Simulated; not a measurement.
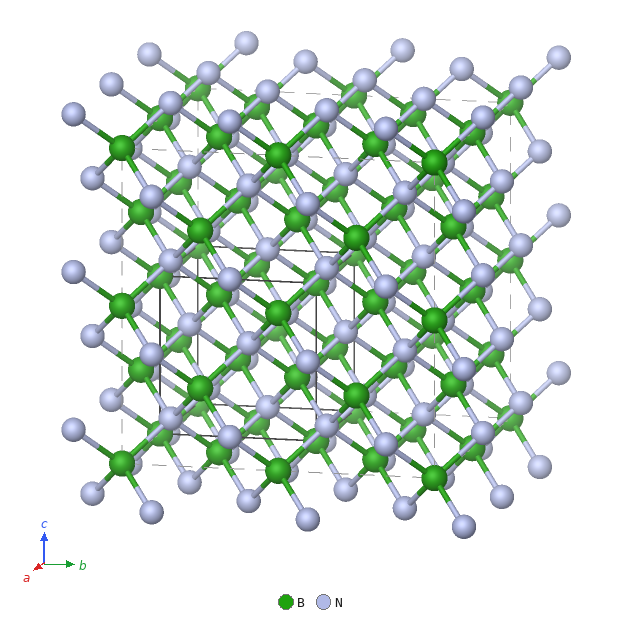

Ball-and-stick drawing of the structure, looking slightly off an axis. Solid lines give the conventional unit cell, repeated here 2×2×2 times. Some atoms of the next cells are drawn as well.

BN, space group F-43m (No. 216), a = 3.61 Å, b = 3.61 Å, c = 3.61 Å, α = 90.00°, β = 90.00°, γ = 90.00°.

The calculation used DFT r2SCAN, scalar-relativistic, plane waves, PAW, with wavefunction cutoff 500 eV, k-points about 0.24 Å⁻¹ apart, Gaussian smearing of 0.05 eV, no spin polarisation.

Question: Classify it as metallic or gapped, with the value.

Answer: An insulator at this level, with a gap of 5.00 eV on the k-mesh (the true edges may lie between mesh points, so the gap can be somewhat smaller).

Question: How far is the cell from zero pressure?

Answer: The computed pressure is 0.0 GPa, close to zero.

Origin of the cell: a structure listed in the Materials Project. Earlier steps of the study may have refined or changed the cell and positions. It went into a calculation with the program.

Time and hardware: the r2SCAN single point behind this (4 atoms in its input) took 11 s of wall time on 2 threads of Arm Neoverse V1, with a peak memory of 0.5 GiB. The host was shared, and the program was a development build.
